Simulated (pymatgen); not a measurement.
# TiZn₃: X-ray and neutron lines compared

TiZn₃, hexagonal, space group P6₃/mmc (No. 194), with a = 5.571 Å and c = 4.302 Å (computed by DFT). Both patterns were computed from this one structure by kinematic theory, for Mo Kα₁ radiation (0.7093 Å) and neutrons of 1.622 Å (nuclear scattering alone). The axis Q = 4π sin θ/λ doesn’t depend on the wavelength, so lines of the same planes stand at the same place.

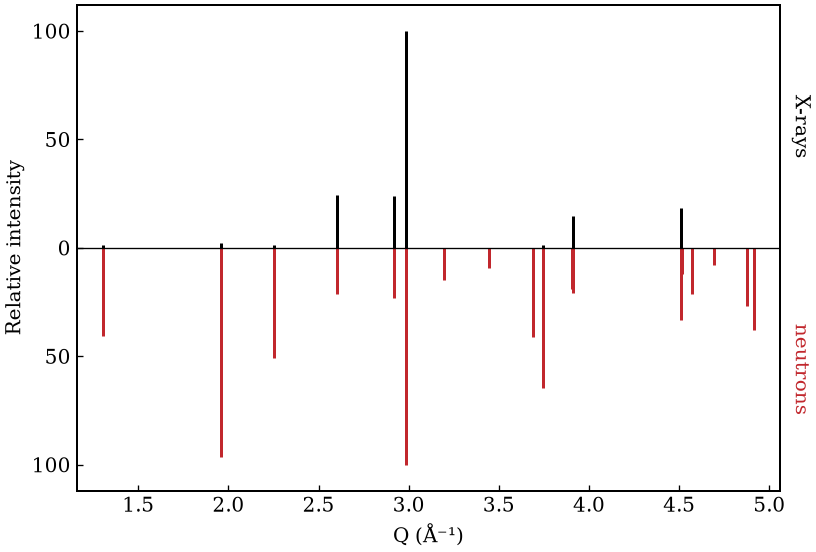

(201), at d = 2.104 Å, is the strongest line with both in the range shown. (101) goes from 2 % with X-rays to 97 % with neutrons. X-rays scatter from electrons, so Zn with 30 of them outweighs Ti with 22, and the atoms' scattering falls off towards high Q. Neutrons scatter from nuclei, without such a fall-off, and with scattering lengths that have nothing to do with the number of electrons: 5.7 fm for Zn and −3.4 fm for Ti. The negative sign of Ti means a phase opposite to that of the other nuclei. Both patterns are scaled to their strongest line in the range shown; lines under about 2 % are missing. Whether TiZn₃ takes this structure at room conditions isn't tested here.

Run times and hardware (pymatgen, TiZn3), all on 1 thread of Intel Xeon 6975P-C (Granite Rapids), shared host:

| run | wall time |
| --- | --- |
| X-ray powder pattern | 1.1 s |
| neutron powder pattern | 1.2 s |
